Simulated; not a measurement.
**Li_Zn (−1) in a 72-atom cell of ZnO (P6_3mc)**

One charge state (−1) of a substitutional impurity in ZnO (P6_3mc), run in a cell of 72 host atoms with 1 Zn taken out and 1 Li put in.

Program: an electronic-structure code. Level of theory: plane-wave PAW DFT, r2SCAN; relaxation and single points of a defect supercell at fixed charge in a uniform background. Results are calculated unless marked as measured.

### Step 1. The starting structure

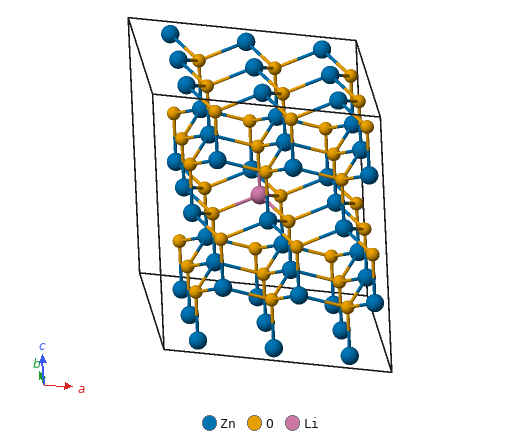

The starting structure, seen slightly off an axis (zinc blue, oxygen orange, lithium pink). Some periodic images of atoms are drawn too.

The cell holds 72 atoms: 35 Zn, 36 O and 1 Li. Cell: a = 9.705 Å, b = 9.705 Å, c = 10.424 Å, α = 90.0°, β = 90.0°, γ = 120.0°. It derives from ZnO (space group P6_3mc). Nearest the centre at fractional (0.444, 0.556, 0.500): Li38 at 0.00 Å, O11 at 1.97 Å, O43 at 1.97 Å, O35 at 1.97 Å, O40 at 1.98 Å, Zn9 at 3.21 Å, Zn41 at 3.21 Å, Zn13 at 3.21 Å. The cell carries charge −1.

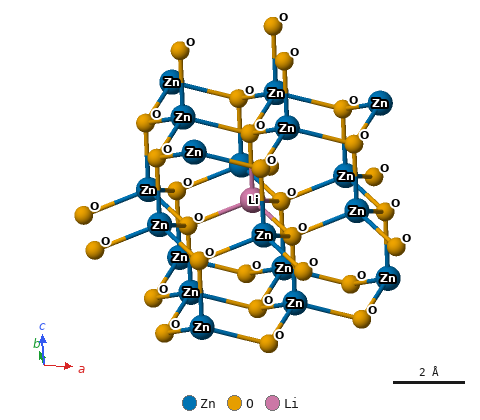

The atoms within 5 Å of the centre.

The host's dielectric constants go in as inputs: (5.30, 5.30, 5.34) for the electrons alone, (10.07, 10.07, 10.93) with the ions, from a response run on this crystal (DFPT, PBEsol) at that run's own cell.

The cell's shortest repeat is 9.7 Å.

### Step 2. Relaxing the atoms, r2SCAN

Random displacements of about 0.05 Å break the site symmetry at the start, so that the relaxation can reach a distorted minimum if there is one. Forces are taken at one point at (¼, ¼, ¼). The cell holds 1 electron more than the neutral one, with a uniform background that keeps it neutral on the whole.

qm1.relax/input.yaml reads:

```yaml
crystal:
  lattice:
    - [9.70468648, 0.0, 0.0]
    - [-4.85234324, 8.40450503, 0.0]
    - [0.0, 0.0, 10.424417]
  atoms:
    - { symbol: Zn, position: [0.22222222, 0.11111111, 0.25020876] }
    - { symbol: Zn, position: [0.11111111, 0.22222222, 0.00020876] }
    - { symbol: O, position: [0.22222222, 0.11111111, 0.43994624] }
    - { symbol: O, position: [0.11111111, 0.22222222, 0.18994624] }
    - { symbol: Zn, position: [0.22222222, 0.11111111, 0.75020876] }
    - { symbol: Zn, position: [0.11111111, 0.22222222, 0.50020876] }
    - { symbol: O, position: [0.22222222, 0.11111111, 0.93994624] }
    - { symbol: O, position: [0.11111111, 0.22222222, 0.68994624] }
    - { symbol: Zn, position: [0.22222222, 0.44444444, 0.25020876] }
    - { symbol: Zn, position: [0.11111111, 0.55555556, 0.00020876] }
    - { symbol: O, position: [0.22222222, 0.44444444, 0.43994624] }
    - { symbol: O, position: [0.11111111, 0.55555556, 0.18994624] }
    - { symbol: Zn, position: [0.22222222, 0.44444444, 0.75020876] }
    - { symbol: Zn, position: [0.11111111, 0.55555556, 0.50020876] }
    - { symbol: O, position: [0.22222222, 0.44444444, 0.93994624] }
    - { symbol: O, position: [0.11111111, 0.55555556, 0.68994624] }
    - { symbol: Zn, position: [0.22222222, 0.77777778, 0.25020876] }
    - { symbol: Zn, position: [0.11111111, 0.88888889, 0.00020876] }
    - { symbol: O, position: [0.22222222, 0.77777778, 0.43994624] }
    - { symbol: O, position: [0.11111111, 0.88888889, 0.18994624] }
    - { symbol: Zn, position: [0.22222222, 0.77777778, 0.75020876] }
    - { symbol: Zn, position: [0.11111111, 0.88888889, 0.50020876] }
    - { symbol: O, position: [0.22222222, 0.77777778, 0.93994624] }
    - { symbol: O, position: [0.11111111, 0.88888889, 0.68994624] }
    - { symbol: Zn, position: [0.55555556, 0.11111111, 0.25020876] }
    - { symbol: Zn, position: [0.44444444, 0.22222222, 0.00020876] }
    - { symbol: O, position: [0.55555556, 0.11111111, 0.43994624] }
    - { symbol: O, position: [0.44444444, 0.22222222, 0.18994624] }
    - { symbol: Zn, position: [0.55555556, 0.11111111, 0.75020876] }
    - { symbol: Zn, position: [0.44444444, 0.22222222, 0.50020876] }
    - { symbol: O, position: [0.55555556, 0.11111111, 0.93994624] }
    - { symbol: O, position: [0.44444444, 0.22222222, 0.68994624] }
    - { symbol: Zn, position: [0.55555556, 0.44444444, 0.25020876] }
    - { symbol: Zn, position: [0.44444444, 0.55555556, 0.00020876] }
    - { symbol: O, position: [0.55555556, 0.44444444, 0.43994624] }
    - { symbol: O, position: [0.44444444, 0.55555556, 0.18994624] }
    - { symbol: Zn, position: [0.55555556, 0.44444444, 0.75020876] }
    - { symbol: Li, position: [0.44444444, 0.55555556, 0.50020876] }
    - { symbol: O, position: [0.55555556, 0.44444444, 0.93994624] }
    - { symbol: O, position: [0.44444444, 0.55555556, 0.68994624] }
    - { symbol: Zn, position: [0.55555556, 0.77777778, 0.25020876] }
    - { symbol: Zn, position: [0.44444444, 0.88888889, 0.00020876] }
    - { symbol: O, position: [0.55555556, 0.77777778, 0.43994624] }
    - { symbol: O, position: [0.44444444, 0.88888889, 0.18994624] }
    - { symbol: Zn, position: [0.55555556, 0.77777778, 0.75020876] }
    - { symbol: Zn, position: [0.44444444, 0.88888889, 0.50020876] }
    - { symbol: O, position: [0.55555556, 0.77777778, 0.93994624] }
    - { symbol: O, position: [0.44444444, 0.88888889, 0.68994624] }
    - { symbol: Zn, position: [0.88888889, 0.11111111, 0.25020876] }
    - { symbol: Zn, position: [0.77777778, 0.22222222, 0.00020876] }
    - { symbol: O, position: [0.88888889, 0.11111111, 0.43994624] }
    - { symbol: O, position: [0.77777778, 0.22222222, 0.18994624] }
    - { symbol: Zn, position: [0.88888889, 0.11111111, 0.75020876] }
    - { symbol: Zn, position: [0.77777778, 0.22222222, 0.50020876] }
    - { symbol: O, position: [0.88888889, 0.11111111, 0.93994624] }
    - { symbol: O, position: [0.77777778, 0.22222222, 0.68994624] }
    - { symbol: Zn, position: [0.88888889, 0.44444444, 0.25020876] }
    - { symbol: Zn, position: [0.77777778, 0.55555556, 0.00020876] }
    - { symbol: O, position: [0.88888889, 0.44444444, 0.43994624] }
    - { symbol: O, position: [0.77777778, 0.55555556, 0.18994624] }
    - { symbol: Zn, position: [0.88888889, 0.44444444, 0.75020876] }
    - { symbol: Zn, position: [0.77777778, 0.55555556, 0.50020876] }
    - { symbol: O, position: [0.88888889, 0.44444444, 0.93994624] }
    - { symbol: O, position: [0.77777778, 0.55555556, 0.68994624] }
    - { symbol: Zn, position: [0.88888889, 0.77777778, 0.25020876] }
    - { symbol: Zn, position: [0.77777778, 0.88888889, 0.00020876] }
    - { symbol: O, position: [0.88888889, 0.77777778, 0.43994624] }
    - { symbol: O, position: [0.77777778, 0.88888889, 0.18994624] }
    - { symbol: Zn, position: [0.88888889, 0.77777778, 0.75020876] }
    - { symbol: Zn, position: [0.77777778, 0.88888889, 0.50020876] }
    - { symbol: O, position: [0.88888889, 0.77777778, 0.93994624] }
    - { symbol: O, position: [0.77777778, 0.88888889, 0.68994624] }
  host:
    repeats: [3, 3, 2]
    atoms:
      - { symbol: Zn, position: [0.66666667, 0.33333333, 0.50041752] }
      - { symbol: Zn, position: [0.33333333, 0.66666667, 0.00041752] }
      - { symbol: O, position: [0.66666667, 0.33333333, 0.87989248] }
      - { symbol: O, position: [0.33333333, 0.66666667, 0.37989248] }
total_charge: -1
basis:
  ecutwfc: 500
  xc_grid: 2
hamiltonian:
  xc: r2scan
  pseudopotentials: { kind: paw, paw: { folder: soft_1 } }
kpoints:
  mp_grid: { grid: [1, 1, 1], shift: [0.25, 0.25, 0.25] }
scf:
  occupations: { method: fixed }
  max_iter: 100
output:
  forces: true
  charged_corrections:
    epsilon: [5.3, 5.3, 5.34]
    static_epsilon: [10.07, 10.07, 10.93]
    defect_position: [0.444444, 0.555556, 0.500209]
relax:
  f_tol: 0.02
  max_steps: 80
  random_displacement: { amplitude: 0.05, seed: 7182 }
checkpoint:
  write: "../qm1.relax.run"
  compress: false
  write_wavefunctions: true
  write_every: 100000
```

On the command line:

```bash
dft run input.yaml --threads 4 --pin off --max-ram 15073MiB --backend cpu --events-out ev --progress --plain --runs-dir out
```

Numbers of over 12 decimals in the logs are rounded to 6 here.

What it wrote:

```text
[... repeated set-up lines and file paths are left out, and long positions are rounded to six places ...]
Engine: dft, aarch64-unknown-linux-gnu
Pseudopotentials: kind: paw
Pseudopotential: Zn, paw, valence charge 12, recommended cutoff 500 eV (meta_gga), soft_1/Zn.paw
Pseudopotential: O, paw, valence charge 6, recommended cutoff 500 eV (meta_gga), soft_1/O.paw
Pseudopotential: Li, paw, valence charge 3, recommended cutoff 500 eV (meta_gga), soft_1/Li.paw
Functional definition: r2SCAN
  parameter k0 = 0.174
  parameter k1 = 0.065
  parameter a1 = 4.9479
  exchange = r2scan_x(k0 = k0, k1 = k1, a1 = a1)
  correlation = r2scan_c
Crystal: 72 atoms, lattice volume = 850.248 Å³
Basis set: ecut = 500 eV, 21561 PW (Γ), exchange–correlation on 144×144×160 points (8 copies of the dense FFT grid, shifted against one another)
Bands: 392, of which v1, the nominal top of the filled ones, is band 320 counted from 1 (319 counted from 0)
Symmetry: 1 space group operations
k-points: 1
Non-local potential: Zn, projectors of the file, l = 0: 2, l = 1: 2, l = 2: 3, l = 3: 1
Non-local potential: O, projectors of the file, l = 0: 2, l = 1: 2, l = 2: 1
Non-local potential: Li, projectors of the file, l = 0: 3, l = 1: 2, l = 2: 1
PAW form: soft (Blöchl's): semilocal exchange-correlation on the pseudo side does not see the compensation charge
PAW frozen core: Zn, regenerated for the run's functional (the file was generated under x = pbe(κ = 0.804, μ = 0.219515), c = pbe(β = 0.066725))
PAW frozen core: O, regenerated for the run's functional (the file was generated under x = pbe(κ = 0.804, μ = 0.219515), c = pbe(β = 0.066725))
PAW one-centre angular grid: Zn, 590 points (default); XC on 160 Gauss nodes
PAW one-centre angular grid: O, 302 points (default); XC on 160 Gauss nodes
PAW one-centre angular grid: Li, 302 points (default); XC on 295 of its mesh's 2161 points in the sphere
Initial density: superposition of atomic densities (chi_scale 0.1, normalization cell, long waves kept (reshape's long-wave potential 0.20 eV rms))
Initial wavefunctions: pseudopotential atomic-orbital guess
Functional: x = r2scan, c = r2scan; τ floored in thin density (d = 2e-4 eV/Å³)
SCF iter   1: F=—  HF=-137104.077915 eV  |F-HF|=—  |Δ(HF+E_count)|=         —  Δρ=1.18e-1  dr2=6.25e1  dr2_τ=1.57e0  ethr=3.10e-3  ⟨swp⟩=4.0  Hψ=1429  notcnv=0  defer=69
preconditioner: auto → Resta (q_TF=auto, 2.602 Å⁻¹)  ε∞=5.7  [insulator: Δε(μ)=3.243 eV  Ē_g=14.826 eV  n_scr=242 (ndim 8)  ℏωp=32.2 eV  f_vac=0.000  ε∞_Penn≈5.7]
SCF iter   2: F=—  HF=-137089.448487 eV  |F-HF|=—  |Δ(HF+E_count)|=    1.46e1  Δρ=2.94e-2  dr2=6.33e0  dr2_τ=3.06e-1  ethr=3.10e-3  ⟨swp⟩=3.0  Hψ=719  notcnv=0  defer=69
SCF iter   3: F=—  HF=-137088.871598 eV  |F-HF|=—  |Δ(HF+E_count)|=   5.77e-1  Δρ=2.10e-2  dr2=3.02e0  dr2_τ=7.02e-2  ethr=9.89e-4  ⟨swp⟩=2.0  Hψ=713  notcnv=0  defer=69
SCF iter   4: F=—  HF=-137088.858474 eV  |F-HF|=—  |Δ(HF+E_count)|=   1.31e-2  Δρ=7.87e-3  dr2=2.78e-1  dr2_τ=1.06e-2  ethr=4.72e-4  ⟨swp⟩=2.0  Hψ=612  notcnv=0  defer=69
SCF iter   5: F=—  HF=-137089.023962 eV  |F-HF|=—  |Δ(HF+E_count)|=   1.65e-1  Δρ=3.81e-3  dr2=1.07e-1  dr2_τ=7.61e-3  ethr=4.34e-5  ⟨swp⟩=2.0  Hψ=712  notcnv=0  defer=70
SCF iter   6: F=—  HF=-137088.994758 eV  |F-HF|=—  |Δ(HF+E_count)|=   2.92e-2  Δρ=1.38e-3  dr2=9.58e-3  dr2_τ=9.97e-5  ethr=1.67e-5  ⟨swp⟩=2.0  Hψ=643  notcnv=0  defer=70
SCF iter   7: F=—  HF=-137088.999480 eV  |F-HF|=—  |Δ(HF+E_count)|=   4.72e-3  Δρ=6.38e-4  dr2=2.64e-3  dr2_τ=1.51e-4  ethr=1.50e-6  ⟨swp⟩=2.0  Hψ=648  notcnv=0  defer=70
SCF iter   8: F=—  HF=-137088.999026 eV  |F-HF|=—  |Δ(HF+E_count)|=   4.54e-4  Δρ=2.76e-4  dr2=5.14e-4  dr2_τ=4.65e-5  ethr=4.13e-7  ⟨swp⟩=2.0  Hψ=644  notcnv=0  defer=70
SCF iter   9: F=—  HF=-137088.998929 eV  |F-HF|=—  |Δ(HF+E_count)|=   9.69e-5  Δρ=6.34e-5  dr2=2.98e-5  dr2_τ=8.93e-7  ethr=8.03e-8  ⟨swp⟩=2.0  Hψ=613  notcnv=0  defer=70
SCF iter  10: F=—  HF=-137088.998940 eV  |F-HF|=—  |Δ(HF+E_count)|=   1.09e-5  Δρ=5.74e-5  dr2=1.59e-5  dr2_τ=6.94e-7  ethr=1.56e-9  ⟨swp⟩=4.0  Hψ=1319  notcnv=0
SCF iter  11: F=-137088.998931 eV  HF=-137088.998933 eV  |F-HF|=1.92e-6  |Δ(HF+E_count)|=   7.36e-6  Δρ=2.02e-5  dr2=2.37e-6  dr2_τ=1.13e-7  ethr=1.56e-9  ⟨swp⟩=4.0  Hψ=1280  notcnv=0
SCF 1 converged in 11 iterations: F = -137088.998931 eV  dr2 = 2.37e-6
  greatest PAW one-centre occupation: 0.999 electrons in one spin orbital (limit 2), on the Li atom at site 37 (counted from 0), in its partial waves of l = 0
relax step   1: F+E_penalty+E_count = -137088.99893100 eV  Δ(F+E_penalty+E_count) = +0.000e0 eV  max|allowed force component| = 1.292e0 eV/Å  Δτ_max = 0.0000 Å  (11 SCF iters, dr2 threshold 1.00e-5 eV, accepted)
[... the SCF cycles and remarks between the steps are left out from here to the last step ...]
relax step   2: F+E_penalty+E_count = -137089.71433921 eV  Δ(F+E_penalty+E_count) = -7.154e-1 eV  max|allowed force component| = 8.086e-1 eV/Å  Δτ_max = 0.0446 Å  (6 SCF iters, dr2 threshold 1.00e-4 eV, accepted)
relax step   3: F+E_penalty+E_count = -137090.11816864 eV  Δ(F+E_penalty+E_count) = -4.038e-1 eV  max|allowed force component| = 5.448e-1 eV/Å  Δτ_max = 0.1542 Å  (7 SCF iters, dr2 threshold 4.09e-5 eV, accepted)
relax step   4: F+E_penalty+E_count = -137090.16600886 eV  Δ(F+E_penalty+E_count) = -4.784e-2 eV  max|allowed force component| = 5.854e-2 eV/Å  Δτ_max = 0.1256 Å  (5 SCF iters, dr2 threshold 1.00e-4 eV, accepted)
relax step   5: F+E_penalty+E_count = -137090.16602818 eV  Δ(F+E_penalty+E_count) = -1.932e-5 eV  max|allowed force component| = 6.076e-2 eV/Å  Δτ_max = 0.0000 Å  (5 SCF iters, accepted)
SCF iter   1: F=—  HF=-137090.163092 eV  |F-HF|=—  |Δ(HF+E_count)|=         —  Δρ=1.04e-3  dr2=4.15e-3  dr2_τ=2.59e-2  ethr=4.14e-6  ⟨swp⟩=5.0  Hψ=886  notcnv=0  defer=70
SCF iter   2: F=—  HF=-137090.167249 eV  |F-HF|=—  |Δ(HF+E_count)|=   4.16e-3  Δρ=5.51e-4  dr2=9.53e-4  dr2_τ=3.15e-5  ethr=6.49e-7  ⟨swp⟩=2.0  Hψ=748  notcnv=0  defer=70
SCF iter   3: F=—  HF=-137090.167270 eV  |F-HF|=—  |Δ(HF+E_count)|=   2.09e-5  Δρ=1.11e-4  dr2=6.01e-5  dr2_τ=8.36e-6  ethr=1.49e-7  ⟨swp⟩=3.0  Hψ=546  notcnv=0  defer=68
SCF iter   4: F=—  HF=-137090.167953 eV  |F-HF|=—  |Δ(HF+E_count)|=   6.84e-4  Δρ=4.21e-5  dr2=1.03e-5  dr2_τ=1.45e-6  ethr=9.39e-9  ⟨swp⟩=2.0  Hψ=645  notcnv=0  defer=66
SCF iter   5: F=—  HF=-137090.167953 eV  |F-HF|=—  |Δ(HF+E_count)|=   5.31e-7  Δρ=1.39e-5  dr2=1.95e-6  dr2_τ=4.96e-8  ethr=1.62e-9  ⟨swp⟩=2.0  Hψ=643  notcnv=0  defer=66
SCF iter   6: F=—  HF=-137090.167953 eV  |F-HF|=—  |Δ(HF+E_count)|=   5.40e-7  Δρ=1.06e-5  dr2=6.83e-7  dr2_τ=2.96e-8  ethr=3.04e-10  ⟨swp⟩=2.0  Hψ=632  notcnv=0  defer=66
SCF iter   7: F=-137090.167953 eV  HF=-137090.167953 eV  |F-HF|=7.28e-10  |Δ(HF+E_count)|=   2.81e-7  Δρ=2.39e-6  dr2=3.93e-8  dr2_τ=1.51e-9  ethr=1.56e-11  ⟨swp⟩=2.0  Hψ=1333  notcnv=0
SCF 6 converged in 7 iterations: F = -137090.167953 eV  dr2 = 3.93e-8
relax step   6: F+E_penalty+E_count = -137090.16795287 eV  Δ(F+E_penalty+E_count) = -1.925e-3 eV  max|allowed force component| = 1.693e-2 eV/Å  Δτ_max = 0.0100 Å  (7 SCF iters, accepted)
NSCF: frozen V_eff on 1 k-points
the band table was solved once a step of the walk had ended and its energy, with any forces and stress, was formed, with the checks that follow a solve (1517 applications of the Hamiltonian). They found nothing against the state; [...]
iter 1 solved again at ethr=6.16e-12 eV; its pass at ethr=3.10e-3 eV (dr2=3.94e-8 eV) is discarded
SCF iter   1: F=—  HF=-137090.167953 eV  |F-HF|=—  |Δ(HF+E_count)|=         —  Δρ=2.38e-6  dr2=3.93e-8  dr2_τ=1.51e-9  ethr=6.16e-12  ⟨swp⟩=2.0  Hψ=1384  notcnv=0
SCF iter   2: F=-137090.167953 eV  HF=-137090.167953 eV  |F-HF|=2.47e-9  |Δ(HF+E_count)|=   7.74e-9  Δρ=1.41e-6  dr2=1.84e-8  dr2_τ=4.80e-10  ethr=6.14e-12  ⟨swp⟩=2.0  Hψ=716  notcnv=0
SCF 7 converged in 2 iterations: F = -137090.167953 eV  dr2 = 1.84e-8
NSCF: frozen V_eff on 1 k-points
the band table was solved once a step of the walk had ended and its energy, with any forces and stress, was formed, with the checks that follow a solve (1115 applications of the Hamiltonian). They found nothing against the state; [...]
SCF converged after 2 iterations
Free energy (F): -137090.167953 eV
Harris-Foulkes:  -137090.167953 eV  (|F-HF|=2.47e-9)
Internal energy: -137090.167953 eV  (E = F + TS)
E sigma→0 (E₀):  -137090.167953 eV
Fermi energy:    6.554698 eV
--- Per-component energies (eV) ---
  E_band       = 651.637959
  E_kinetic    = 11220.712737
  E_local      = -78989.926504  (includes V_loc(G=0)·N_el)
  E_nonlocal   = 30970.863359
  E_hartree    = 29820.857087
  E_xc         = -4993.089321
  E_vxc        = -5461.210140  (∫ρ·V_xc dr)
  E_paw        = -73116.281208  (= ΣΔE_a)
  E_vpaw       = -17053.308014  (= ΣTr[D̂ρ^β])
  E_aug_tail   = 0.011922  (compensation charges beyond the density's cutoff)
  E_vtau       = 322.782105  (kinetic-family band-sum trace: ∫τ·v_τ [+ j·A + Jᵃ·Aᵃ] dr)
  E_ewald      = -51995.774554
  E_core_change = -7.541471  (= ΣΔE_core)
  E_smearing   = -0.000000  (= −TS)
  E_closure    = -0.000000  (closes the sum)
  E_deformation_potential = -14.044933  (in the stress; not in F)
  Σ components = -137090.167953   (vs F -137090.167953, Δ=0.00e0)
--- Forces (eV/Å), atoms counted from 1 ---
  atom   1  Zn    -0.00271380     0.00000311    -0.00150195
  atom   2  Zn     0.00607574     0.00025304     0.00842611
  [... 6 atoms left out ...]
  atom   9  Zn    -0.00458737     0.00086593    -0.00426803
  [... 1 atom left out ...]
  atom  11  O      0.00066066    -0.00258039     0.01253378
  [... 1 atom left out ...]
  atom  13  Zn    -0.00473894    -0.00063819     0.00925094
  [... 19 atoms left out ...]
  atom  33  Zn    -0.00294058    -0.00330294    -0.00440041
  [... 1 atom left out ...]
  atom  35  O     -0.00173382     0.00340847     0.00599723
  [... 2 atoms left out ...]
  atom  38  Li    -0.00188843     0.00052143    -0.00942424
  [... 1 atom left out ...]
  atom  40  O     -0.00034330     0.00208879    -0.00389565
  atom  41  Zn    -0.00589237     0.00244251    -0.00651315
  [... 1 atom left out ...]
  atom  43  O      0.00078933    -0.00020404     0.01668938
  [... 1 atom left out ...]
  atom  45  Zn    -0.00515608     0.00463263     0.00767650
  [... 27 atoms left out ...]
  max |Σ_I F_I| component: 1.13e-2 eV/Å
--- Charged-cell corrections in eV (Makov–Payne, q = -1.000 e, ε = [10.070, 10.070, 10.930]) ---
  F (periodic)     = -137090.167953  (uncorrected; the corrections below are reported, never added to it)
  E_corr1          = +0.209311  (monopole, q²α_M/2ε̄L, of the cell on which ε is isotropic)
  F Makov-Payne    = -137089.958642  (F + E_corr1; no measured alignment; for a localised charge, not one spread in a band: unchecked)
  no potential alignment in this run, which stands beside a crystal: run the host's input off dft write-host-input, and read the two finished runs by dft place-levels (neither reads a slab, a wire or a sheet, whose cell leaves a vacuum)
--- Band table (eV) ---
  k-point 0: bands = ["-36.8909", "-12.2849", "-12.1750", "-12.1230", [... 384 left out ...] "17.5559", "17.5779", "17.6738", "17.7022"]
--- Relaxed structure (6 steps of the walk, 6 accepted, 0 SCFs on fresh bases) ---
  F+E_penalty+E_count = -137090.16795287 eV   max|allowed force component| = 1.693e-2 eV/Å
  atoms:
    - { symbol: Zn, position: [0.223987, 0.112644, 0.251066] }
    - { symbol: Zn, position: [0.112267, 0.224565, 0.000447] }
    [... 6 atoms left out ...]
    - { symbol: Zn, position: [0.226499, 0.446708, 0.254843] }
    [... 1 atom left out ...]
    - { symbol: O, position: [0.223085, 0.445960, 0.440338] }
    [... 1 atom left out ...]
    - { symbol: Zn, position: [0.227460, 0.447189, 0.746224] }
    [... 19 atoms left out ...]
    - { symbol: Zn, position: [0.555656, 0.446590, 0.254774] }
    [... 1 atom left out ...]
    - { symbol: O, position: [0.556579, 0.445410, 0.440407] }
    [... 2 atoms left out ...]
    - { symbol: Li, position: [0.445679, 0.556515, 0.501090] }
    [... 1 atom left out ...]
    - { symbol: O, position: [0.445808, 0.556219, 0.690544] }
    - { symbol: Zn, position: [0.555471, 0.775670, 0.254805] }
    [... 1 atom left out ...]
    - { symbol: O, position: [0.556108, 0.779038, 0.440274] }
    [... 1 atom left out ...]
    - { symbol: Zn, position: [0.554905, 0.774559, 0.746277] }
    [... 27 atoms left out ...]
```

Run time: 2.9 min. Hardware: 4 threads of Arm Neoverse V2, shared host; peak memory 2.8 GiB; 11 min of CPU time.

[end of part 1 of 2]

[Logs are printed without paths, hosts, clocks, repeated set-up lines and the standing remarks that a program may print on its own settings, such as how far it seeks lower states.]

[Hosts, paths, dates, database ids (printed as entryN), source tags and the programs' standing remarks are cut or masked in the printed files.]

[A defect's name tells the site on which it was built; relaxed atoms can leave that site.]

[For some hosts the program warned that the k-mesh of the response run may be too coarse for force constants and the static dielectric constant; such warnings are not shown here.]
